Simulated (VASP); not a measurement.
# Cr₂O₃: density of states by spin

Eskolaite (Cr₂O₃) in the trigonal space group R3̄c; a = 5.051 Å and c = 13.663 Å. Calculated in VASP with the AM05+U functional (10 × 10 × 10 k-points). An effective U acts on Cr d (5 eV). Moments: Cr 3.0 μB, all in one direction; whether another order lies lower isn't shown here. Projections count the spheres around the atoms.

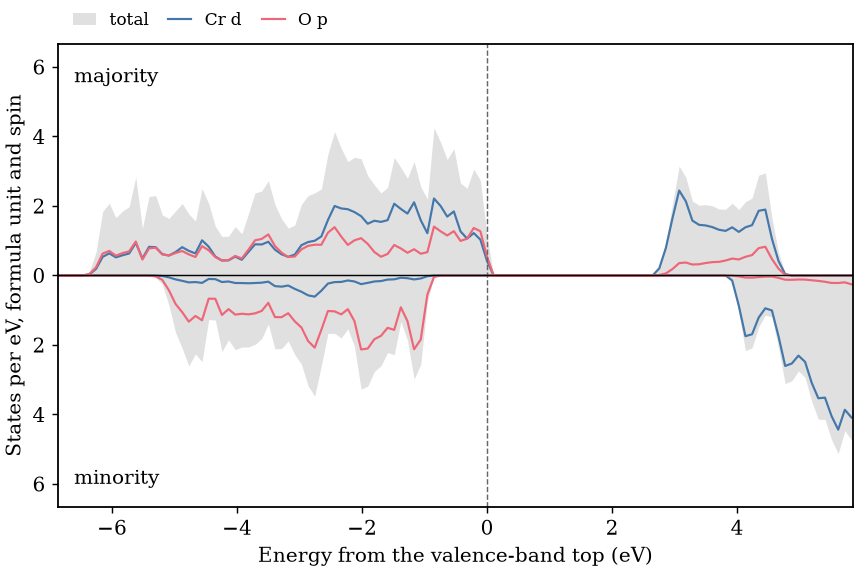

Filled majority states outnumber filled minority ones by 6.00 per formula unit: that is the net spin moment in μB. The gap is 2.8 eV wide, both spins counted.

The cell's volume is 4 % above the measured one.

Cost of the run (VASP, SCF and DOS, AM05+U, spin-polarised, Cr2O3, 10 atoms, k-mesh 10×10×10, cutoff 520 eV): 4.4 min of wall time on 8 MPI ranks of Intel Xeon Platinum 8375C at 2.90GHz (Ice Lake), shared host.
